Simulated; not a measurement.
# Single-point calculation, with input and output: GdCo3B2 (part 1 of 2)

The run: single-point calculation of GdCo3B2 (P6/mmm, 18 atoms in the cell). Method and program: DFT, PBE, dispersion d4, plane waves, PAW, spin-polarised.

The structure derives from an entry of the Crystallography Open Database. Figures and captions count atoms from 1; the log counts them from 0 in places.

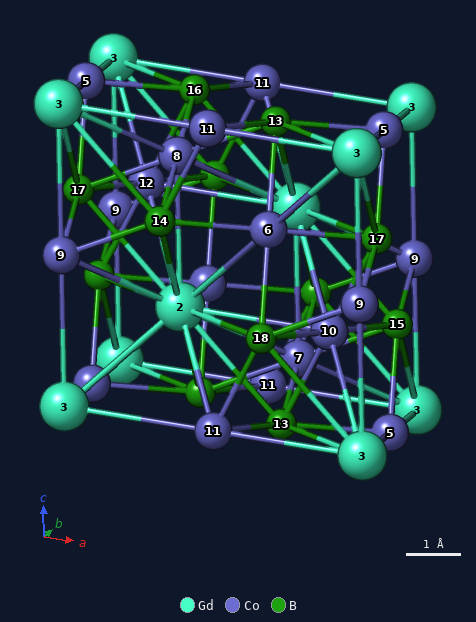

The input geometry (ball-and-stick view of the cell of the calculation, seen slightly off an axis; atoms are numbered from 1 in the order of the input). An atom can appear more than once, as a periodic image.

Results in brief

| quantity | value |
| --- | --- |
| outcome | converged |
| space group (tolerance 0.01 Å) | P6/mmm (191) |
| electrons treated | 225 |
| free energy | −75083.3586 eV |
| Fermi energy | 17.507 eV |
| gap on the k-point mesh | none (metallic) |
| net moment of the cell | 20.64 μB |
| integrated absolute moment | 21.78 μB |
| pressure | −5.93 GPa |
| largest force (length of the vector) | under 0.001 eV/Å |
| hardware | 8 threads of Intel Xeon (Emerald Rapids), 32 GiB of memory available, shared host |
| wall time | 7.3 s (CPU time 51 s) |
| peak memory | 1.7 GiB |

Settings chosen away from the usual ones: scf.initial_density.chi_scale set to 0.3; hamiltonian.dispersion set to d4; basis.xc_grid set to 1 (from 2). The cell is under a tension of 5.9 GPa at this level, so it is not at its equilibrium volume.

Input file
```yaml
crystal:
  lattice:
    - [-2.5154586794, 4.3569022313, -3.0052990437]
    - [5.0309173538, 2.9e-09, -3.0052990437]
    - [-2.5154586744, -4.3569022341, -3.0052990437]
  atoms:
    - { symbol: Gd, position: [0.6666666667, 0.6666666667, 0.6666666667], spin: 7.63 }
    - { symbol: Gd, position: [0.3333333333, 0.3333333333, 0.3333333333], spin: 7.63 }
    - { symbol: Gd, position: [1.0, 0.0, 1.0], spin: 7.63 }
    - { symbol: Co, position: [0.3333333333, 0.8333333333, 0.3333333333] }
    - { symbol: Co, position: [0.0, 0.5, 0.0] }
    - { symbol: Co, position: [0.6666666667, 0.1666666667, 0.6666666667] }
    - { symbol: Co, position: [0.6666666667, 0.6666666667, 0.1666666667] }
    - { symbol: Co, position: [0.3333333333, 0.3333333333, 0.8333333333] }
    - { symbol: Co, position: [0.0, 0.0, 0.5] }
    - { symbol: Co, position: [0.8333333333, 0.3333333333, 0.3333333333] }
    - { symbol: Co, position: [0.5, 0.0, 1.0] }
    - { symbol: Co, position: [0.1666666667, 0.6666666667, 0.6666666667] }
    - { symbol: B, position: [0.6666666667, 0.3333333333, 0.0] }
    - { symbol: B, position: [0.3333333333, 1.0, 0.6666666667] }
    - { symbol: B, position: [0.0, 0.6666666667, 0.3333333333] }
    - { symbol: B, position: [0.3333333333, 0.6666666667, 1.0] }
    - { symbol: B, position: [0.0, 0.3333333333, 0.6666666667] }
    - { symbol: B, position: [0.6666666667, 0.0, 0.3333333333] }
basis:
  ecutwfc: 420
  xc_grid: 1
kpoints:
  mp_grid: { grid: [4, 4, 4], shift: [0.5, 0.5, 0.5] }
hamiltonian:
  xc: pbe
  dispersion: d4
scf:
  occupations: { method: gaussian, width: 0.05 }
  lower_state_search: "off"
  initial_density: { chi_scale: 0.3 }
output:
  forces: true
  eigenvalues: true
  stress: true
magnetization:
  spin_polarized: true
```

Run as:
```bash
dft run input.yaml --threads 8 --pin off --max-ram 14336MiB --backend cpu --events-out ev --progress --plain --runs-dir out
```

Output
```
Engine: dft, x86_64-unknown-linux-gnu
Pseudopotentials: kind: paw
Pseudopotential: Gd, paw, valence charge 18, recommended cutoff 420 eV (normal), Gd.paw
Pseudopotential: Co, paw, valence charge 17, recommended cutoff 420 eV (normal), Co.paw
Pseudopotential: B, paw, valence charge 3, recommended cutoff 420 eV (normal), B.paw
Functional definition: PBE
  parameter kappa = 0.804
  parameter beta = 0.06672455060314922
  exchange = pbe_x(kappa = kappa, mu = beta*pi^2/3)
  correlation = pbe_c(beta = beta)
Crystal: 18 atoms, lattice volume = 197.621 Å³
Basis set: ecut = 420 eV, 3857 PW (Γ)
Bands: 149, of which v1, the nominal top of the filled ones, is band 113 counted from 1 (112 counted from 0)
Symmetry: 36 space group operations
Space group: P6/mmm (ITA 191), of the structure as read, at distance tolerance 5.8e-5 Å
Magnetic group: BNS 191.233 (UNI 1463), of the structure as read, at distance tolerance 5.8e-5 Å
k-points: 10 of 64
Non-local potential: Gd, projectors of the file, l = 0: 3, l = 1: 2, l = 2: 2, l = 3: 3
Non-local potential: Co, projectors of the file, l = 0: 3, l = 1: 2, l = 2: 3, l = 3: 1
Non-local potential: B, projectors of the file, l = 0: 2, l = 1: 2, l = 2: 1
PAW form: soft (Blöchl's): semilocal exchange-correlation on the pseudo side does not see the compensation charge
PAW one-centre angular grid: Gd, 590 points (default); XC on 64 Gauss nodes
PAW one-centre angular grid: Co, 590 points (default); XC on 64 Gauss nodes
PAW one-centre angular grid: B, 110 points (default); XC on 64 Gauss nodes
Initial density: superposition of atomic densities (chi_scale 0.3, normalization cell, long waves kept (reshape's long-wave potential 0.00 eV rms))
Starting moments: Σ|m| = 22.89 μB on 3 of 18 sites
Initial wavefunctions: pseudopotential atomic-orbital guess
Functional: x = pbe(κ = 0.804, μ = 0.2195149727645171), c = pbe(β = 0.06672455060314922)
SCF iter   1: F=—  HF=-75299.505575 eV  |F-HF|=—  |Δ(HF+E_count)|=         —  Δρ=8.07e-1 (↑5.41e-1 ↓8.07e-1)  dr2=3.91e3  dr2_m=9.35e1  M=3.376 μB ∫|m|=4.077 μB  β_m=0.02  ethr=3.10e-3  ⟨swp⟩=4.2  Hψ=11537  notcnv=0  defer=2
Mixer restart at iter 1: flushing history
preconditioner: auto → Kerker (q_TF=auto, 2.788 Å⁻¹)  [metal: Δε(μ)=0.015 eV  Ē_g=10.281 eV  σ=0.050 eV  W_gap=0.17  n_scr=74 (ndim 8)  ℏωp=32.0 eV  f_vac=0.000  D(μ)=14.28/eV (n_scr^D=170)]
spin=Collinear: Kerker preconditioning applied to the charge; magnetization (m = ρ↑ − ρ↓) channel mixes plain (no charge-response kernel on spin).
SCF iter   2: F=—  HF=-75226.509273 eV  |F-HF|=—  |Δ(HF+E_count)|=    7.30e1  Δρ=7.56e-1 (↑4.91e-1 ↓7.56e-1)  dr2=3.36e3  dr2_m=8.78e1  M=3.063 μB ∫|m|=3.704 μB  β_m=0.02  ethr=3.10e-3  ⟨swp⟩=3.0  Hψ=5365  notcnv=0  defer=441
Mixer restart at iter 2: flushing history
SCF iter   3: F=—  HF=-75164.376748 eV  |F-HF|=—  |Δ(HF+E_count)|=    6.21e1  Δρ=6.98e-1 (↑4.39e-1 ↓6.98e-1)  dr2=2.83e3  dr2_m=7.96e1  M=3.167 μB ∫|m|=3.607 μB  β_m=0.03  ethr=3.10e-3  ⟨swp⟩=3.8  Hψ=5211  notcnv=0  defer=448
Mixer restart at iter 3: flushing history
SCF iter   4: F=—  HF=-75113.873099 eV  |F-HF|=—  |Δ(HF+E_count)|=    5.05e1  Δρ=5.00e-1 (↑3.53e-1 ↓5.00e-1)  dr2=1.66e3  dr2_m=2.96e1  M=7.361 μB ∫|m|=7.712 μB  β_m=0.04  ethr=3.10e-3  ⟨swp⟩=3.0  Hψ=5099  notcnv=0  defer=460
Mixer restart at iter 4: flushing history
SCF iter   5: F=—  HF=-75095.271995 eV  |F-HF|=—  |Δ(HF+E_count)|=    1.86e1  Δρ=2.39e-1 (↑1.77e-1 ↓2.39e-1)  dr2=1.32e2  dr2_m=4.66e1  M=21.796 μB ∫|m|=22.452 μB  β_m=0.10  ethr=3.10e-3  ⟨swp⟩=3.5  Hψ=4962  notcnv=0  defer=428
Mixer restart at iter 5: flushing history
SCF iter   6: F=—  HF=-75091.311236 eV  |F-HF|=—  |Δ(HF+E_count)|=    3.96e0  Δρ=2.17e-1 (↑1.56e-1 ↓2.17e-1)  dr2=1.05e2  dr2_m=3.89e1  M=21.883 μB ∫|m|=22.456 μB  β_m=0.16  ethr=3.10e-3  ⟨swp⟩=3.0  Hψ=3868  notcnv=0  defer=381
Mixer restart at iter 6: flushing history
SCF iter   7: F=—  HF=-75086.318758 eV  |F-HF|=—  |Δ(HF+E_count)|=    4.99e0  Δρ=1.86e-1 (↑1.29e-1 ↓1.86e-1)  dr2=7.38e1  dr2_m=2.91e1  M=21.922 μB ∫|m|=22.390 μB  β_m=0.25  ethr=3.10e-3  ⟨swp⟩=3.0  Hψ=4304  notcnv=0  defer=381
Mixer restart at iter 7: flushing history
SCF iter   8: F=—  HF=-75080.634640 eV  |F-HF|=—  |Δ(HF+E_count)|=    5.68e0  Δρ=1.43e-1 (↑9.43e-2 ↓1.43e-1)  dr2=4.24e1  dr2_m=1.78e1  M=21.701 μB ∫|m|=22.104 μB  β_m=0.41  ethr=3.10e-3  ⟨swp⟩=2.6  Hψ=4509  notcnv=0  defer=390
Mixer restart at iter 8: flushing history
SCF iter   9: F=—  HF=-75075.219755 eV  |F-HF|=—  |Δ(HF+E_count)|=    5.41e0  Δρ=9.05e-2 (↑5.49e-2 ↓9.05e-2)  dr2=1.83e1  dr2_m=7.11e0  M=21.371 μB ∫|m|=21.712 μB  β_m=1.00  ethr=3.10e-3  ⟨swp⟩=3.4  Hψ=4765  notcnv=0  defer=390
SCF iter  10: F=—  HF=-75071.635745 eV  |F-HF|=—  |Δ(HF+E_count)|=    3.58e0  Δρ=1.94e-2 (↑1.80e-2 ↓1.94e-2)  dr2=6.74e0  dr2_m=3.17e-2  M=20.504 μB ∫|m|=20.795 μB  β_m=0.30  ethr=3.10e-3  ⟨swp⟩=3.8  Hψ=6156  notcnv=0  defer=395
Mixer restart at iter 10: flushing history
spin-set hold released at iteration 10 (site moments contracting): the magnetisation degrees of freedom join the quasi-Newton model from the next iteration; the mixer history was flushed
SCF iter  11: F=—  HF=-75077.178227 eV  |F-HF|=—  |Δ(HF+E_count)|=    5.54e0  Δρ=3.99e-2 (↑2.40e-2 ↓3.99e-2)  dr2=3.46e0  dr2_m=3.70e-1  M=21.048 μB ∫|m|=21.452 μB  β_m=0.65  ethr=3.00e-3  ⟨swp⟩=3.7  Hψ=6012  notcnv=0  defer=385
SCF iter  12: F=—  HF=-75083.353935 eV  |F-HF|=—  |Δ(HF+E_count)|=    6.18e0  Δρ=3.96e-2 (↑3.25e-2 ↓3.96e-2)  dr2=1.04e1  dr2_m=4.21e-2  M=20.653 μB ∫|m|=20.869 μB  β_m=0.70  ethr=1.54e-3  ⟨swp⟩=3.8  Hψ=7947  notcnv=0  defer=408
SCF iter  13: F=—  HF=-75084.066605 eV  |F-HF|=—  |Δ(HF+E_count)|=   7.13e-1  Δρ=3.83e-2 (↑3.41e-2 ↓3.83e-2)  dr2=7.99e0  dr2_m=1.08e-2  M=21.054 μB ∫|m|=21.573 μB  β_m=0.63  ethr=1.54e-3  ⟨swp⟩=4.8  Hψ=7432  notcnv=0  defer=406
SCF iter  14: F=—  HF=-75083.707271 eV  |F-HF|=—  |Δ(HF+E_count)|=   3.59e-1  Δρ=1.54e-2 (↑9.92e-3 ↓1.54e-2)  dr2=1.35e0  dr2_m=1.67e-2  M=21.005 μB ∫|m|=21.564 μB  β_m=0.51  ethr=1.54e-3  ⟨swp⟩=3.1  Hψ=4762  notcnv=0  defer=410
SCF iter  15: F=—  HF=-75083.432507 eV  |F-HF|=—  |Δ(HF+E_count)|=   2.75e-1  Δρ=1.09e-2 (↑3.51e-3 ↓1.09e-2)  dr2=4.17e-1  dr2_m=2.77e-2  M=20.988 μB ∫|m|=21.530 μB  β_m=0.61  ethr=6.02e-4  ⟨swp⟩=4.0  Hψ=4765  notcnv=0  defer=414
SCF iter  16: F=—  HF=-75083.376230 eV  |F-HF|=—  |Δ(HF+E_count)|=   5.63e-2  Δρ=5.43e-3 (↑1.66e-3 ↓5.43e-3)  dr2=7.64e-2  dr2_m=1.30e-2  M=20.930 μB ∫|m|=21.515 μB  β_m=0.81  ethr=1.85e-4  ⟨swp⟩=3.4  Hψ=5445  notcnv=0  defer=413
SCF iter  17: F=—  HF=-75083.358555 eV  |F-HF|=—  |Δ(HF+E_count)|=   1.77e-2  Δρ=1.04e-3 (↑4.91e-4 ↓1.04e-3)  dr2=1.88e-3  dr2_m=8.33e-4  M=20.856 μB ∫|m|=21.522 μB  β_m=0.90  ethr=3.40e-5  ⟨swp⟩=3.5  Hψ=5217  notcnv=0  defer=410
SCF iter  18: F=—  HF=-75083.358583 eV  |F-HF|=—  |Δ(HF+E_count)|=   2.79e-5  Δρ=1.02e-3 (↑4.13e-4 ↓1.02e-3)  dr2=2.24e-3  dr2_m=2.60e-4  M=20.820 μB ∫|m|=21.548 μB  β_m=0.95  ethr=8.34e-7  ⟨swp⟩=2.7  Hψ=5962  notcnv=0  defer=402
SCF iter  19: F=—  HF=-75083.358469 eV  |F-HF|=—  |Δ(HF+E_count)|=   1.13e-4  Δρ=5.74e-4 (↑5.74e-4 ↓2.44e-4)  dr2=7.32e-4  dr2_m=1.68e-4  M=20.785 μB ∫|m|=21.586 μB  β_m=0.98  ethr=8.34e-7  ⟨swp⟩=2.1  Hψ=3830  notcnv=0  defer=401
SCF iter  20: F=—  HF=-75083.358660 eV  |F-HF|=—  |Δ(HF+E_count)|=   1.91e-4  Δρ=4.19e-4 (↑4.19e-4 ↓3.33e-4)  dr2=5.65e-4  dr2_m=9.25e-5  M=20.731 μB ∫|m|=21.652 μB  β_m=0.95  ethr=3.25e-7  ⟨swp⟩=2.1  Hψ=4147  notcnv=0  defer=401
SCF iter  21: F=—  HF=-75083.358860 eV  |F-HF|=—  |Δ(HF+E_count)|=   2.00e-4  Δρ=6.61e-4 (↑5.83e-4 ↓6.61e-4)  dr2=2.22e-3  dr2_m=6.35e-6  M=20.685 μB ∫|m|=21.727 μB  β_m=0.76  ethr=2.51e-7  ⟨swp⟩=2.5  Hψ=4905  notcnv=0  defer=401  recentre
SCF iter  22: F=—  HF=-75083.358624 eV  |F-HF|=—  |Δ(HF+E_count)|=   2.36e-4  Δρ=2.03e-4 (↑2.03e-4 ↓1.69e-4)  dr2=1.14e-4  dr2_m=2.79e-5  M=20.691 μB ∫|m|=21.706 μB  β_m=0.88  ethr=2.51e-7  ⟨swp⟩=2.2  Hψ=4549  notcnv=0  defer=401
SCF iter  23: F=—  HF=-75083.358646 eV  |F-HF|=—  |Δ(HF+E_count)|=   2.25e-5  Δρ=8.93e-5 (↑4.01e-5 ↓8.93e-5)  dr2=1.87e-5  dr2_m=2.51e-6  M=20.657 μB ∫|m|=21.751 μB  β_m=0.70  ethr=5.06e-8  ⟨swp⟩=2.3  Hψ=4340  notcnv=0  defer=401
SCF iter  24: F=—  HF=-75083.358567 eV  |F-HF|=—  |Δ(HF+E_count)|=   7.98e-5  Δρ=1.79e-5 (↑1.79e-5 ↓1.50e-5)  dr2=1.37e-6  dr2_m=1.50e-7  M=20.640 μB ∫|m|=21.772 μB  β_m=0.85  ethr=8.31e-9  ⟨swp⟩=2.0  Hψ=4616  notcnv=0  defer=401
SCF iter  25: F=—  HF=-75083.358567 eV  |F-HF|=—  |Δ(HF+E_count)|=   1.65e-8  Δρ=9.01e-6 (↑9.01e-6 ↓3.02e-6)  dr2=1.30e-7  dr2_m=2.76e-8  M=20.635 μB ∫|m|=21.778 μB  β_m=0.85  ethr=6.09e-10  ⟨swp⟩=2.1  Hψ=4769  notcnv=0  defer=401
SCF iter  26: F=-75083.358567 eV  HF=-75083.358567 eV  |F-HF|=3.90e-8  |Δ(HF+E_count)|=   1.16e-9  Δρ=3.12e-6 (↑3.12e-6 ↓2.73e-6)  dr2=4.75e-8  dr2_m=1.22e-9  M=20.637 μB ∫|m|=21.776 μB  ethr=4.44e-11  ⟨swp⟩=12.2  Hψ=15217  notcnv=0
SCF 1 converged in 26 iterations: F = -75083.358567 eV  dr2 = 4.75e-8
  greatest PAW one-centre occupation: 1.000 electrons in one spin orbital (limit 2), on the Co atom at site 11 (counted from 0), in its partial waves of l = 0
```

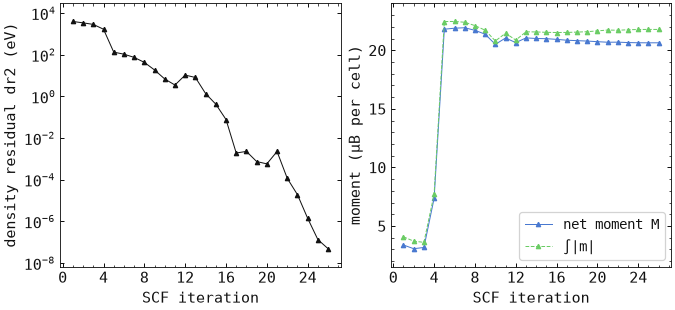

Convergence of the self-consistent field: density residual dr2 and magnetic moment against the SCF iteration. The residual falls unevenly and jumps up by a factor of two or more 2 times on the way down. The net moment goes from 3.4 to 20.6 μB per cell.

```
SCF converged after 26 iterations
Magnetization: 20.6367 μB (122.8184 up, 102.1816 down)
Absolute magnetization: 21.7764 μB (∫|ρ↑−ρ↓|, with the PAW one-centre terms)
Spin contamination: 0.4797 ħ² per cell (⟨S²⟩ above its minimum at these occupations)
Per-site moments (μB) at R_I (Å): [(6.93089045813217, 1.198148113996733), (6.930890458132169, 1.1981481139967327), (6.930890458132172, 1.198148113996733), (-0.05338487609643165, 0.8620295707610293), (-0.05338487609643104, 0.8620295707610293), (-0.05338487609643141, 0.8620295707610293), (-0.05338487609643107, 0.8620295707610293), (-0.05338487609643171, 0.8620295707610295), (-0.05338487609643103, 0.8620295707610293), (-0.053384876096431354, 0.8620295707610293), (-0.0533848760964303, 0.8620295707610295), (-0.05338487609643049, 0.8620295707610295), (-0.007846157138908587, 0.8620295707610293), (-0.007846157138908414, 0.8620295707610293), (-0.007846157138908693, 0.8620295707610293), (-0.007846157138908993, 0.8620295707610293), (-0.007846157138908877, 0.8620295707610293), (-0.00784615713890813, 0.8620295707610295)]
Free energy (F): -75083.358567 eV
Harris-Foulkes:  -75083.358567 eV  (|F-HF|=3.90e-8)
Internal energy: -75083.344298 eV  (E = F + TS)
E sigma→0 (E₀):  -75083.351432 eV
Entropy (-TS):   -0.014268 eV (-0.793 meV/atom)
Fermi energy:    17.507055 eV
--- Per-component energies (eV) ---
  E_band       = -1900.082226
  E_kinetic    = 5622.236198
  E_local      = -33653.448363  (includes V_loc(G=0)·N_el)
  E_nonlocal   = 5005.406813
  E_hartree    = 14352.818099
  E_xc         = -2341.455265
  E_vxc        = -2858.784910  (∫ρ·V_xc dr)
  E_paw        = -33450.516525  (= ΣΔE_a)
  E_vpaw       = -4721.087527  (= ΣTr[D̂ρ^β])
  E_aug_tail   = 0.000554  (compensation charges beyond the density's cutoff)
  E_ewald      = -30610.974689
  E_disp       = -7.411120  (pairwise vdW)
  E_smearing   = -0.014268  (= −TS)
  E_closure    = 0.000000  (closes the sum)
  Σ components = -75083.358567   (vs F -75083.358567, Δ=0.00e0)
```
